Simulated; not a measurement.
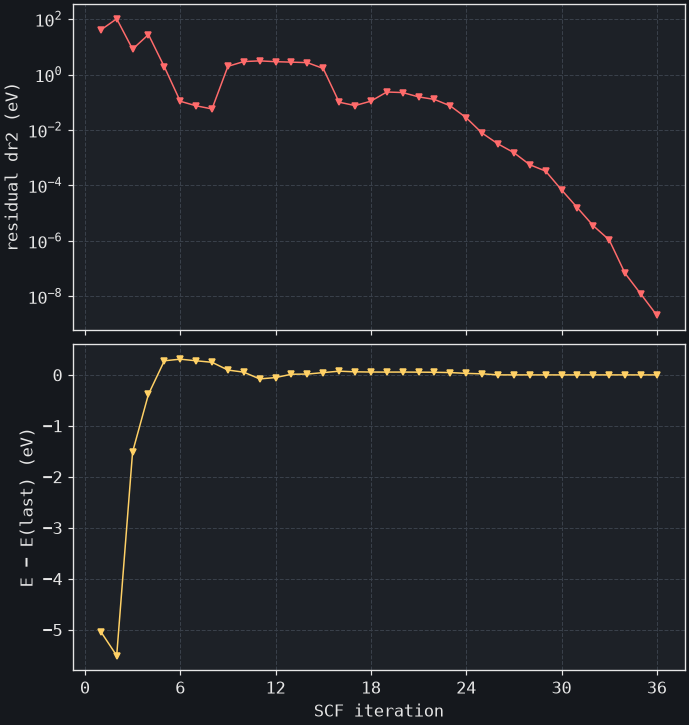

The plot shows the SCF iterations of a calculation: density residual dr2, Harris–Foulkes energy less its last value. dr2 is the charge part; the magnetisation has a residual of its own.

BC8 (slab, 9 atoms in the cell), run with an electronic-structure code.

```
crystal:
  lattice:
    - [2.4589102516, 0.0, 0.0]
    - [-1.2294551258, 3.667449709, 0.0]
    - [0.0, 0.0, 25.9639274759]
  atoms:
    - { symbol: C, position: [0.7967867866, 0.5935735732, 0.3273772817] }
    - { symbol: C, position: [0.315595284, 0.631190568, 0.3541949105] }
    - { symbol: C, position: [0.3529778219, 0.7059556438, 0.4078432348] }
    - { symbol: C, position: [0.8717863193, 0.7435726386, 0.4346608636] }
    - { symbol: C, position: [0.9114590076, 0.822916651, 0.4887087079] }
    - { symbol: C, position: [0.4314731292, 0.8629453749, 0.5149168003] }
    - { symbol: C, position: [0.4746413786, 0.9492811675, 0.5702536784] }
    - { symbol: C, position: [0.9937936716, 0.987585573, 0.5935049425] }
    - { symbol: B, position: [0.9937936716, 1.737585573, 0.6407171312], spin: 1.0 }
basis:
  ecutwfc: 420
kpoints:
  mp_grid: { grid: [12, 8, 1] }
hamiltonian:
  xc: pbesol
  pseudopotentials: { kind: paw, source: dft }
scf:
  occupations: { method: fermi_dirac, width: 0.01 }
output:
  forces: true
  eigenvalues: true
magnetization:
  spin_polarized: true
efield:
  axis: 3
  dipole_correction: true
  ramp_width: 0.04
```

Launched with:
```bash
dft run input.yaml --threads 2 --pin off --max-ram 5120MiB --backend cpu --events-out ev --progress --plain --runs-dir out
```

Was self-consistency reached?

The run converged; it took 36 iterations. The residual falls unevenly and jumps up by a factor of two or more 4 times on the way down, most sharply at step 9 (by a factor of about 30). The program keeps the magnetisation out of the quasi-Newton mixer until iteration 6 and then restarts the mixer with it. From the first spectrum the program read the system as a metal and chose the LDOS preconditioner.

Read the residual at the first and at the last step drawn.

It starts near 40 and ends near 2 × 10⁻⁹ eV.

Is anything amiss with this input?

The cutoff lies under the one recommended for these potentials, so the energies aren't converged.

Cost: the run behind this (9 atoms in its input) took 36 s of wall time on 2 threads of Intel Xeon 6975P-C (Granite Rapids), with a peak memory of 0.77 GiB. The host was shared with other jobs. The program was a development build.
